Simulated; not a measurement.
## The substitutional impurity Fe_Mg in MgO (Fm-3m) at charge −1

Wanted: the geometry of Fe_Mg at charge −1 in MgO (Fm-3m), and the states that it brings. We take a cell of 54 host atoms with 1 Mg taken out and 1 Fe put in.

Calculated with an electronic-structure code; plane-wave PAW DFT, r2SCAN; relaxation and single points of a defect supercell at fixed charge in a uniform background.

In doubt: on Fe and Co compounds r2SCAN can change the orbital order between nearby geometries, unless the shell is half filled, which bears on forces and vibrations.

**1. Starting point**

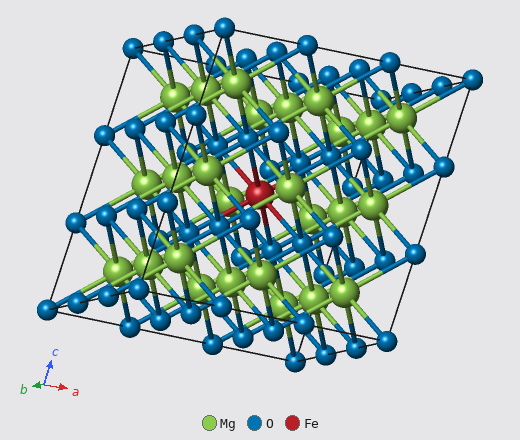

Start, viewed from a free direction; magnesium green, oxygen blue, iron red. Bonds to atoms that aren't drawn are left out. Some periodic images of atoms are drawn too.

The cell holds 54 atoms: 26 Mg, 27 O and 1 Fe. Cell: a = 8.925 Å, b = 8.925 Å, c = 8.925 Å, α = 60.0°, β = 60.0°, γ = 60.0°. It derives from MgO (space group Fm-3m). Nearest the centre at fractional (0.667, 0.667, 0.333): Fe51 at 0.00 Å, O28 at 2.10 Å, O44 at 2.10 Å, O32 at 2.10 Å, O34 at 2.10 Å, O46 at 2.10 Å, O50 at 2.10 Å, Mg9 at 2.98 Å. The cell carries charge −1.

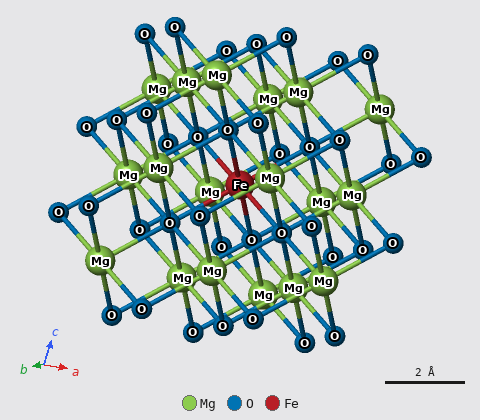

The atoms within 5 Å of the centre.

Known beforehand: the electronic dielectric constant, 3.24, and the static one, 10.37, from a response run on this crystal (DFPT, PBEsol) at that run's own cell.

The cell's shortest repeat is 8.9 Å.

Spin is on, and the cell's moment is fixed at 1 μB.

**2. Relaxing the atoms, r2SCAN**

Each atom starts 0.05 Å or so off its site in a random direction: a symmetric start keeps its symmetry, and would miss off-centre moves and Jahn–Teller distortions. Forces are taken at one point at (¼, ¼, ¼). The cell holds 1 electron more than the neutral one, with a uniform background that keeps it neutral on the whole. The electron count is odd, so at least one spin is unpaired; this run locks the moment at 1 μB.

A first try with fixed occupations did not converge (100 cycles in all, 3.6 min). This run has a Fermi–Dirac width of 0.01 eV.

The input, qm1_M1.relax_smeared/input.yaml:

```yaml
crystal:
  lattice:
    - [0.0, 6.31124291, 6.31124291]
    - [6.31124291, 0.0, 6.31124291]
    - [6.31124291, 6.31124291, 0.0]
  atoms:
    - { symbol: Mg, position: [0.0, 0.0, 0.0] }
    - { symbol: O, position: [0.16666667, 0.16666667, 0.16666667] }
    - { symbol: Mg, position: [0.0, 0.0, 0.33333333] }
    - { symbol: O, position: [0.16666667, 0.16666667, 0.5] }
    - { symbol: Mg, position: [0.0, 0.0, 0.66666667] }
    - { symbol: O, position: [0.16666667, 0.16666667, 0.83333333] }
    - { symbol: Mg, position: [0.0, 0.33333333, 0.0] }
    - { symbol: O, position: [0.16666667, 0.5, 0.16666667] }
    - { symbol: Mg, position: [0.0, 0.33333333, 0.33333333] }
    - { symbol: O, position: [0.16666667, 0.5, 0.5] }
    - { symbol: Mg, position: [0.0, 0.33333333, 0.66666667] }
    - { symbol: O, position: [0.16666667, 0.5, 0.83333333] }
    - { symbol: Mg, position: [0.0, 0.66666667, 0.0] }
    - { symbol: O, position: [0.16666667, 0.83333333, 0.16666667] }
    - { symbol: Mg, position: [0.0, 0.66666667, 0.33333333] }
    - { symbol: O, position: [0.16666667, 0.83333333, 0.5] }
    - { symbol: Mg, position: [0.0, 0.66666667, 0.66666667] }
    - { symbol: O, position: [0.16666667, 0.83333333, 0.83333333] }
    - { symbol: Mg, position: [0.33333333, 0.0, 0.0] }
    - { symbol: O, position: [0.5, 0.16666667, 0.16666667] }
    - { symbol: Mg, position: [0.33333333, 0.0, 0.33333333] }
    - { symbol: O, position: [0.5, 0.16666667, 0.5] }
    - { symbol: Mg, position: [0.33333333, 0.0, 0.66666667] }
    - { symbol: O, position: [0.5, 0.16666667, 0.83333333] }
    - { symbol: Mg, position: [0.33333333, 0.33333333, 0.0] }
    - { symbol: O, position: [0.5, 0.5, 0.16666667] }
    - { symbol: Mg, position: [0.33333333, 0.33333333, 0.33333333] }
    - { symbol: O, position: [0.5, 0.5, 0.5] }
    - { symbol: Mg, position: [0.33333333, 0.33333333, 0.66666667] }
    - { symbol: O, position: [0.5, 0.5, 0.83333333] }
    - { symbol: Mg, position: [0.33333333, 0.66666667, 0.0] }
    - { symbol: O, position: [0.5, 0.83333333, 0.16666667] }
    - { symbol: Mg, position: [0.33333333, 0.66666667, 0.33333333] }
    - { symbol: O, position: [0.5, 0.83333333, 0.5] }
    - { symbol: Mg, position: [0.33333333, 0.66666667, 0.66666667] }
    - { symbol: O, position: [0.5, 0.83333333, 0.83333333] }
    - { symbol: Mg, position: [0.66666667, 0.0, 0.0] }
    - { symbol: O, position: [0.83333333, 0.16666667, 0.16666667] }
    - { symbol: Mg, position: [0.66666667, 0.0, 0.33333333] }
    - { symbol: O, position: [0.83333333, 0.16666667, 0.5] }
    - { symbol: Mg, position: [0.66666667, 0.0, 0.66666667] }
    - { symbol: O, position: [0.83333333, 0.16666667, 0.83333333] }
    - { symbol: Mg, position: [0.66666667, 0.33333333, 0.0] }
    - { symbol: O, position: [0.83333333, 0.5, 0.16666667] }
    - { symbol: Mg, position: [0.66666667, 0.33333333, 0.33333333] }
    - { symbol: O, position: [0.83333333, 0.5, 0.5] }
    - { symbol: Mg, position: [0.66666667, 0.33333333, 0.66666667] }
    - { symbol: O, position: [0.83333333, 0.5, 0.83333333] }
    - { symbol: Mg, position: [0.66666667, 0.66666667, 0.0] }
    - { symbol: O, position: [0.83333333, 0.83333333, 0.16666667] }
    - { symbol: Fe, position: [0.66666667, 0.66666667, 0.33333333], spin: 1.0 }
    - { symbol: O, position: [0.83333333, 0.83333333, 0.5] }
    - { symbol: Mg, position: [0.66666667, 0.66666667, 0.66666667] }
    - { symbol: O, position: [0.83333333, 0.83333333, 0.83333333] }
  host:
    repeats: [3, 3, 3]
    atoms:
      - { symbol: Mg, position: [0.0, 0.0, 0.0] }
      - { symbol: O, position: [0.5, 0.5, 0.5] }
total_charge: -1
basis:
  ecutwfc: 500
  xc_grid: 2
hamiltonian:
  xc: r2scan
  pseudopotentials: { kind: paw, paw: { folder: soft_1 } }
kpoints:
  mp_grid: { grid: [1, 1, 1], shift: [0.25, 0.25, 0.25] }
magnetization:
  spin_polarized: true
  initial_magnetization: 1
  spin_locking: { lock_magnetization: hard }
scf:
  occupations: { method: fermi_dirac, width: 0.01 }
  max_iter: 100
output:
  forces: true
  charged_corrections:
    epsilon: 3.24
    static_epsilon: 10.37
    defect_position: [0.666667, 0.666667, 0.333333]
relax:
  f_tol: 0.02
  max_steps: 80
  random_displacement: { amplitude: 0.05, seed: 3618 }
checkpoint:
  write: "../qm1_M1.relax_smeared.run"
  compress: false
  write_wavefunctions: true
  write_every: 100000
```

The run is started by

```bash
$ dft run input.yaml --threads 8 --pin off --max-ram 15073MiB --backend cpu --events-out ev --progress --plain --runs-dir out
```

Numbers of over 12 decimals in the logs are rounded to 6 here.

What it wrote:

```text
[... repeated set-up lines and file paths are left out, and long positions are rounded to six places ...]
Warning: This run holds its total moment fixed (magnetization.spin_locking.lock_magnetization: hard) and mixes its density by anderson or broyden (scf.mixing.algorithm, typed or taken by auto). [...]
Engine: dft, aarch64-unknown-linux-gnu
Pseudopotentials: kind: paw
Pseudopotential: Mg, paw, valence charge 10, recommended cutoff 500 eV (meta_gga), soft_1/Mg.paw
Pseudopotential: O, paw, valence charge 6, recommended cutoff 500 eV (meta_gga), soft_1/O.paw
Pseudopotential: Fe, paw, valence charge 16, recommended cutoff 500 eV (meta_gga), soft_1/Fe.paw
Functional definition: r2SCAN
  parameter k0 = 0.174
  parameter k1 = 0.065
  parameter a1 = 4.9479
  exchange = r2scan_x(k0 = k0, k1 = k1, a1 = a1)
  correlation = r2scan_c
Crystal: 54 atoms, lattice volume = 502.776 Å³
Basis set: ecut = 500 eV, 12675 PW (Γ), exchange–correlation on 144×144×144 points (8 copies of the dense FFT grid, shifted against one another)
Bands: 274, of which v1, the nominal top of the filled ones, is band 220 counted from 1 (219 counted from 0)
Symmetry: 1 space group operations
k-points: 1
Non-local potential: Mg, projectors of the file, l = 0: 3, l = 1: 2, l = 2: 1
Non-local potential: O, projectors of the file, l = 0: 2, l = 1: 2, l = 2: 1
Non-local potential: Fe, projectors of the file, l = 0: 3, l = 1: 2, l = 2: 3, l = 3: 1
PAW form: soft (Blöchl's): semilocal exchange-correlation on the pseudo side does not see the compensation charge
PAW frozen core: Mg, regenerated for the run's functional (the file was generated under x = pbe(κ = 0.804, μ = 0.219515), c = pbe(β = 0.066725))
PAW frozen core: O, regenerated for the run's functional (the file was generated under x = pbe(κ = 0.804, μ = 0.219515), c = pbe(β = 0.066725))
PAW frozen core: Fe, regenerated for the run's functional (the file was generated under x = pbe(κ = 0.804, μ = 0.219515), c = pbe(β = 0.066725))
PAW one-centre angular grid: Mg, 302 points (default); XC on 224 Gauss nodes
PAW one-centre angular grid: O, 302 points (default); XC on 160 Gauss nodes
PAW one-centre angular grid: Fe, 590 points (default); XC on 160 Gauss nodes
Initial density: superposition of atomic densities (chi_scale 0.1, normalization cell, long waves kept (reshape's long-wave potential 0.07 eV rms))
Starting moments: Σ|m| = 1 μB on 1 of 54 sites
Initial wavefunctions: pseudopotential atomic-orbital guess
Functional: x = r2scan, c = r2scan; τ floored in thin density (d = 2e-4 eV/Å³)
SCF iter   1: F=—  HF=-69979.187975 eV  |F-HF|=—  |Δ(HF+E_count)|=         —  Δρ=4.66e-2 (↑4.66e-2 ↓4.60e-2)  dr2=2.88e1  dr2_τ=4.76e-1  dr2_m=1.41e-1  M=1.000 μB ∫|m|=1.064 μB  β_m=1.00  ethr=3.10e-3  ⟨swp⟩=6.0  Hψ=2068  notcnv=0  defer=15
preconditioner: auto → Kerker (q_TF=auto, 2.667 Å⁻¹)  [metal: Δε(μ)=0.012 eV  Ē_g=16.411 eV  σ=0.010 eV  W_gap=0.30  n_scr=168 (ndim 8)  ℏωp=24.7 eV  f_vac=0.000  D(μ)=45.61/eV (n_scr^D=536)]
spin=Collinear: Kerker preconditioning applied to the charge; magnetization (m = ρ↑ − ρ↓) channel mixes plain (no charge-response kernel on spin).
SCF iter   2: F=—  HF=-69987.614053 eV  |F-HF|=—  |Δ(HF+E_count)|=    8.43e0  Δρ=3.08e-2 (↑3.08e-2 ↓3.07e-2)  dr2=1.36e1  dr2_τ=1.19e-1  dr2_m=2.66e-2  M=1.000 μB ∫|m|=1.103 μB  β_m=1.00  ethr=3.10e-3  ⟨swp⟩=2.5  Hψ=1087  notcnv=0  defer=95  κ⁻¹=1.0e0(r=1)
SCF iter   3: F=—  HF=-69992.805243 eV  |F-HF|=—  |Δ(HF+E_count)|=    5.19e0  Δρ=1.48e-2 (↑1.48e-2 ↓1.38e-2)  dr2=3.27e0  dr2_τ=3.65e-2  dr2_m=2.83e-2  M=1.000 μB ∫|m|=1.196 μB  β_m=1.00  ethr=3.09e-3  ⟨swp⟩=2.5  Hψ=1060  notcnv=0  defer=95  κ⁻¹=8.9e-2(r=2)
SCF iter   4: F=—  HF=-69994.037014 eV  |F-HF|=—  |Δ(HF+E_count)|=    1.23e0  Δρ=6.57e-3 (↑6.11e-3 ↓6.57e-3)  dr2=4.03e-1  dr2_τ=8.25e-3  dr2_m=3.32e-2  M=1.000 μB ∫|m|=1.307 μB  β_m=1.00  ethr=7.45e-4  ⟨swp⟩=3.0  Hψ=1094  notcnv=0  defer=92  κ⁻¹=1.7e-2(r=3)
SCF iter   5: F=—  HF=-69994.330877 eV  |F-HF|=—  |Δ(HF+E_count)|=   2.94e-1  Δρ=3.71e-3 (↑3.71e-3 ↓3.68e-3)  dr2=1.14e-1  dr2_τ=2.42e-3  dr2_m=2.77e-3  M=1.000 μB ∫|m|=1.355 μB  β_m=1.00  ethr=9.17e-5  ⟨swp⟩=3.0  Hψ=1091  notcnv=0  defer=92  κ⁻¹=1.1e-2(r=4)
SCF iter   6: F=—  HF=-69994.656867 eV  |F-HF|=—  |Δ(HF+E_count)|=         —  Δρ=5.67e-3 (↑5.67e-3 ↓3.32e-3)  dr2=7.97e-2  dr2_τ=1.51e-3  dr2_m=3.11e-2  M=1.000 μB ∫|m|=1.497 μB  β_m=1.00  ethr=2.60e-5  ⟨swp⟩=3.0  Hψ=1007  notcnv=0  defer=92
Mixer restart at iter 6: flushing history
SCF iter   7: F=—  HF=-69994.608852 eV  |F-HF|=—  |Δ(HF+E_count)|=   4.80e-2  Δρ=9.20e-3 (↑9.20e-3 ↓3.02e-3)  dr2=7.45e-1  dr2_τ=2.87e-3  dr2_m=5.71e-2  M=1.000 μB ∫|m|=1.470 μB  β_m=1.00  ethr=1.14e-5  ⟨swp⟩=4.0  Hψ=1038  notcnv=0  defer=92
SCF iter   8: F=—  HF=-69994.580718 eV  |F-HF|=—  |Δ(HF+E_count)|=   2.81e-2  Δρ=3.06e-3 (↑3.06e-3 ↓1.67e-3)  dr2=8.49e-3  dr2_τ=1.04e-3  dr2_m=2.34e-2  M=1.000 μB ∫|m|=1.477 μB  β_m=1.00  ethr=1.14e-5  ⟨swp⟩=4.5  Hψ=1344  notcnv=0  defer=89  κ⁻¹=1.0e0(r=1)
SCF iter   9: F=—  HF=-69994.774902 eV  |F-HF|=—  |Δ(HF+E_count)|=         —  Δρ=6.15e-3 (↑6.15e-3 ↓3.19e-3)  dr2=2.91e-2  dr2_τ=1.72e-3  dr2_m=8.68e-2  M=1.000 μB ∫|m|=1.490 μB  β_m=1.00  ethr=1.93e-6  ⟨swp⟩=3.5  Hψ=1326  notcnv=0  defer=89
Mixer restart at iter 9: flushing history
SCF iter  10: F=—  HF=-69994.616946 eV  |F-HF|=—  |Δ(HF+E_count)|=   1.58e-1  Δρ=6.66e-4 (↑6.66e-4 ↓4.29e-4)  dr2=3.58e-3  dr2_τ=6.16e-5  dr2_m=6.91e-4  M=1.000 μB ∫|m|=1.497 μB  β_m=1.00  ethr=1.14e-5  ⟨swp⟩=3.0  Hψ=1025  notcnv=0  defer=89
SCF iter  11: F=—  HF=-69994.617638 eV  |F-HF|=—  |Δ(HF+E_count)|=   6.92e-4  Δρ=3.71e-4 (↑3.71e-4 ↓2.76e-4)  dr2=9.25e-4  dr2_τ=1.57e-5  dr2_m=1.80e-4  M=1.000 μB ∫|m|=1.501 μB  β_m=1.00  ethr=8.16e-7  ⟨swp⟩=2.0  Hψ=1083  notcnv=0  defer=89  κ⁻¹=1.0e0(r=1)
SCF iter  12: F=—  HF=-69994.618171 eV  |F-HF|=—  |Δ(HF+E_count)|=         —  Δρ=3.36e-4 (↑3.36e-4 ↓2.12e-4)  dr2=5.45e-4  dr2_τ=7.61e-6  dr2_m=1.20e-4  M=1.000 μB ∫|m|=1.503 μB  β_m=1.00  ethr=2.11e-7  ⟨swp⟩=2.0  Hψ=997  notcnv=0  defer=89
Mixer restart at iter 12: flushing history
SCF iter  13: F=—  HF=-69998.767574 eV  |F-HF|=—  |Δ(HF+E_count)|=         —  Δρ=3.59e-2 (↑2.56e-2 ↓3.59e-2)  dr2=1.79e0  dr2_τ=8.91e-2  dr2_m=4.06e0  M=1.000 μB ∫|m|=4.237 μB  β_m=1.00  ethr=1.14e-5  ⟨swp⟩=5.5  Hψ=1022  notcnv=0  defer=89
Mixer restart at iter 13: flushing history
SCF iter  14: F=—  HF=-69995.105126 eV  |F-HF|=—  |Δ(HF+E_count)|=    3.66e0  Δρ=3.97e-2 (↑1.56e-2 ↓3.97e-2)  dr2=5.68e0  dr2_τ=9.39e-2  dr2_m=2.80e0  M=1.000 μB ∫|m|=1.699 μB  β_m=1.00  ethr=1.14e-5  ⟨swp⟩=4.5  Hψ=1615  notcnv=0  defer=91
[...]
SCF iter   3: F=—  HF=-69996.145594 eV  |F-HF|=—  |Δ(HF+E_count)|=   8.93e-7  Δρ=1.78e-5 (↑1.78e-5 ↓1.21e-5)  dr2=1.79e-6  dr2_τ=3.60e-8  dr2_m=1.13e-7  M=1.000 μB ∫|m|=1.526 μB  β_m=1.00  ethr=7.84e-10  ⟨swp⟩=2.0  Hψ=987  notcnv=0  defer=101  κ⁻¹=1.7e-2(r=2)
SCF iter   4: F=—  HF=-69996.145596 eV  |F-HF|=—  |Δ(HF+E_count)|=   1.72e-6  Δρ=9.09e-6 (↑9.09e-6 ↓7.92e-6)  dr2=5.40e-7  dr2_τ=4.83e-9  dr2_m=1.33e-8  M=1.000 μB ∫|m|=1.526 μB  β_m=1.00  ethr=4.07e-10  ⟨swp⟩=2.0  Hψ=987  notcnv=0  defer=101  κ⁻¹=8.2e-4(r=3)
SCF iter   5: F=—  HF=-69996.145597 eV  |F-HF|=—  |Δ(HF+E_count)|=   1.86e-6  Δρ=6.06e-6 (↑6.06e-6 ↓4.59e-6)  dr2=1.84e-7  dr2_τ=2.50e-9  dr2_m=2.99e-8  M=1.000 μB ∫|m|=1.526 μB  β_m=1.00  ethr=1.23e-10  ⟨swp⟩=2.5  Hψ=988  notcnv=0  defer=101  κ⁻¹=2.0e-4(r=4)
SCF iter   6: F=—  HF=-69996.145598 eV  |F-HF|=—  |Δ(HF+E_count)|=   7.12e-7  Δρ=4.04e-6 (↑4.04e-6 ↓3.95e-6)  dr2=7.87e-8  dr2_τ=1.27e-9  dr2_m=2.96e-8  M=1.000 μB ∫|m|=1.526 μB  β_m=1.00  ethr=4.18e-11  ⟨swp⟩=3.0  Hψ=989  notcnv=0  defer=101  κ⁻¹=1.0e-4(r=5)
SCF iter   7: F=-69996.145599 eV  HF=-69996.145599 eV  |F-HF|=1.63e-7  |Δ(HF+E_count)|=   6.25e-7  Δρ=2.78e-6 (↑2.27e-6 ↓2.78e-6)  dr2=3.27e-8  dr2_τ=6.10e-10  dr2_m=5.03e-9  M=1.000 μB ∫|m|=1.526 μB  ethr=1.79e-11  ⟨swp⟩=1.5  Hψ=1956  notcnv=0
SCF 10 converged in 7 iterations: F = -69996.145599 eV  dr2 = 3.27e-8
relax step  10: F+E_penalty+E_count = -69996.14559888 eV  Δ(F+E_penalty+E_count) = -1.275e-5 eV  max|allowed force component| = 2.041e-3 eV/Å  Δτ_max = 0.0008 Å  (7 SCF iters, accepted)
NSCF: frozen V_eff on 1 k-points
the band table was solved once a step of the walk had ended and its energy, with any forces and stress, was formed, with the checks that follow a solve (1964 applications of the Hamiltonian). They found nothing against the state; [...]
iter 1 solved again at ethr=8.39e-12 eV; its pass at ethr=3.10e-3 eV (dr2=3.68e-8 eV) is discarded
SCF iter   1: F=—  HF=-69996.145599 eV  |F-HF|=—  |Δ(HF+E_count)|=         —  Δρ=3.37e-6 (↑2.54e-6 ↓3.37e-6)  dr2=3.72e-8  dr2_τ=6.91e-10  dr2_m=1.04e-8  M=1.000 μB ∫|m|=1.526 μB  β_m=1.00  ethr=8.39e-12  ⟨swp⟩=2.0  Hψ=1615  notcnv=0
SCF iter   2: F=—  HF=-69996.145599 eV  |F-HF|=—  |Δ(HF+E_count)|=   7.26e-8  Δρ=3.10e-6 (↑2.54e-6 ↓3.10e-6)  dr2=3.52e-8  dr2_τ=5.92e-10  dr2_m=8.46e-9  M=1.000 μB ∫|m|=1.526 μB  β_m=1.00  ethr=8.39e-12  ⟨swp⟩=2.0  Hψ=987  notcnv=0  κ⁻¹=1.0e0(r=1)
SCF iter   3: F=-69996.145599 eV  HF=-69996.145599 eV  |F-HF|=1.44e-7  |Δ(HF+E_count)|=   1.26e-7  Δρ=2.63e-6 (↑2.63e-6 ↓2.29e-6)  dr2=3.40e-8  dr2_τ=4.45e-10  dr2_m=3.79e-9  M=1.000 μB ∫|m|=1.526 μB  ethr=8.03e-12  ⟨swp⟩=1.0  Hψ=1544  notcnv=0
SCF 11 converged in 3 iterations: F = -69996.145599 eV  dr2 = 3.40e-8
NSCF: frozen V_eff on 1 k-points
the band table was solved once a step of the walk had ended and its energy, with any forces and stress, was formed, with the checks that follow a solve (1596 applications of the Hamiltonian). They found nothing against the state; [...]
SCF converged after 3 iterations
Stability not checked: this state was not tested for a lower state beside it, because the mixer in use, unlike msr1, does not test its closes by its own steps (another_mixer; see scf.mixing.algorithm and scf.lower_state_search)
Magnetization: 1.0000 μB (220.0000 up, 219.0000 down)
Absolute magnetization: 1.7307 μB (∫|ρ↑−ρ↓|, with the PAW one-centre terms)
Spin contamination: 0.6708 ħ² per cell (⟨S²⟩ above its minimum at these occupations)
Per-site moments (μB) at R_I (Å): [(0.000915165, 0.823270), (-2.3862050216901515e-6, 0.864912), (-1.208367657344034e-5, 0.866203), [... 51 left out ...]
Free energy (F): -69996.145599 eV
Harris-Foulkes:  -69996.145599 eV  (|F-HF|=1.44e-7)
Internal energy: -69996.145599 eV  (E = F + TS)
E sigma→0 (E₀):  -69996.145599 eV
Fermi energy:    13.303462 (↑ 13.304464, ↓ 13.276735) eV
--- Per-component energies (eV) ---
  E_band       = -8382.345433
  E_kinetic    = 6879.131290
  E_local      = -46941.528282  (includes V_loc(G=0)·N_el)
  E_nonlocal   = 6776.936983
  E_hartree    = 15851.829637
  E_xc         = -2750.564753
  E_vxc        = -3965.798491  (∫ρ·V_xc dr)
  E_paw        = -13769.155005  (= ΣΔE_a)
  E_vpaw       = -3088.692672  (= ΣTr[D̂ρ^β])
  E_aug_tail   = 0.005858  (compensation charges beyond the density's cutoff)
  E_vtau       = 253.939656  (kinetic-family band-sum trace: ∫τ·v_τ [+ j·A + Jᵃ·Aᵃ] dr)
  E_ewald      = -36040.968032
  E_core_change = -1.833294  (= ΣΔE_core)
  E_smearing   = -0.000000  (= −TS)
  E_closure    = 0.000000  (closes the sum)
  E_deformation_potential = -18.499719  (in the stress; not in F)
  Σ components = -69996.145599   (vs F -69996.145599, Δ=0.00e0)
--- Forces (eV/Å), atoms counted from 1 ---
  atom   1  Mg    -0.00005410     0.00076895    -0.00108103
  atom   2  O     -0.00037402     0.00093553    -0.00089212
  [... 25 atoms left out ...]
  atom  28  O     -0.00057138     0.00050440    -0.00265310
  [... 3 atoms left out ...]
  atom  32  O      0.00037351     0.00270334    -0.00067494
  [... 1 atom left out ...]
  atom  34  O      0.00107773     0.00042589    -0.00112311
  atom  35  Mg    -0.00104855     0.00045378    -0.00036329
  [... 8 atoms left out ...]
  atom  44  O     -0.00169131     0.00091112    -0.00086922
  [... 1 atom left out ...]
  atom  46  O     -0.00011312    -0.00144916    -0.00139669
  atom  47  Mg    -0.00040959     0.00051299    -0.00125960
  [... 2 atoms left out ...]
  atom  50  O      0.00036112     0.00061432     0.00126310
  atom  51  Fe    -0.00004786     0.00093104    -0.00010450
  [... 1 atom left out ...]
  atom  53  Mg    -0.00025086     0.00042440    -0.00018687
  [... 1 atom left out ...]
  max |Σ_I F_I| component: 4.53e-2 eV/Å
--- Charged-cell corrections in eV (Makov–Payne, q = -1.000 e, ε = 10.370) ---
  F (periodic)     = -69996.145599  (uncorrected; the corrections below are reported, never added to it)
  E_corr1          = +0.252188  (monopole, q²α_M/2εL)
  F Makov-Payne    = -69995.893411  (F + E_corr1; no measured alignment; for a localised charge, not one spread in a band: unchecked)
  no potential alignment in this run, which stands beside a crystal: run the host's input off dft write-host-input, and read the two finished runs by dft place-levels (neither reads a slab, a wire or a sheet, whose cell leaves a vacuum)
--- Band table (eV) ---
  k-point 0 ↑: bands = ["-76.6200", "-67.2309", "-67.2308", "-67.2288", [... 266 left out ...] "21.3418", "21.3480", "21.4497", "21.6031"]
  k-point 0 ↓: bands = ["-75.0624", "-67.2309", "-67.2308", "-67.2288", [... 266 left out ...] "21.3473", "21.3508", "21.4626", "21.6087"]
--- Relaxed structure (10 steps of the walk, 8 accepted, 0 SCFs on fresh bases) ---
  F+E_penalty+E_count = -69996.14559888 eV   max|allowed force component| = 2.041e-3 eV/Å
  atoms:
    - { symbol: Mg, position: [0.000931, -0.000163, 5.3672089720114364e-5] }
    - { symbol: O, position: [0.165044, 0.166731, 0.168184] }
    [... 25 atoms left out ...]
    - { symbol: O, position: [0.490288, 0.488797, 0.510520] }
    [... 3 atoms left out ...]
    - { symbol: O, position: [0.489960, 0.841640, 0.157659] }
    [... 1 atom left out ...]
    - { symbol: O, position: [0.496233, 0.835976, 0.505207] }
    - { symbol: Mg, position: [0.337131, 0.663883, 0.664194] }
    [... 8 atoms left out ...]
    - { symbol: O, position: [0.836757, 0.494644, 0.163860] }
    [... 1 atom left out ...]
    - { symbol: O, position: [0.843034, 0.489014, 0.511363] }
    - { symbol: Mg, position: [0.666569, 0.336218, 0.663625] }
    [... 2 atoms left out ...]
    - { symbol: O, position: [0.842695, 0.841843, 0.158528] }
    - { symbol: Fe, position: [0.666476, 0.665315, 0.334530] }
    [... 1 atom left out ...]
    - { symbol: Mg, position: [0.667720, 0.663901, 0.664371] }
    [... 1 atom left out ...]
```

Wall time 11 min (8 threads of Arm Neoverse N1, shared host); peak memory 2.8 GiB; 82 min of CPU time.

(Part 1 of 2 ends here.)

[Logs are printed without paths, hosts, clocks, repeated set-up lines and the standing remarks that a program may print on its own settings, such as how far it seeks lower states.]

[Hosts, paths, dates, database ids (printed as entryN), source tags and the programs' standing remarks are cut or masked in the printed files.]

[A defect's name tells the site on which it was built; relaxed atoms can leave that site.]

[For some hosts the program warned that the k-mesh of the response run may be too coarse for force constants and the static dielectric constant; such warnings are not shown here.]
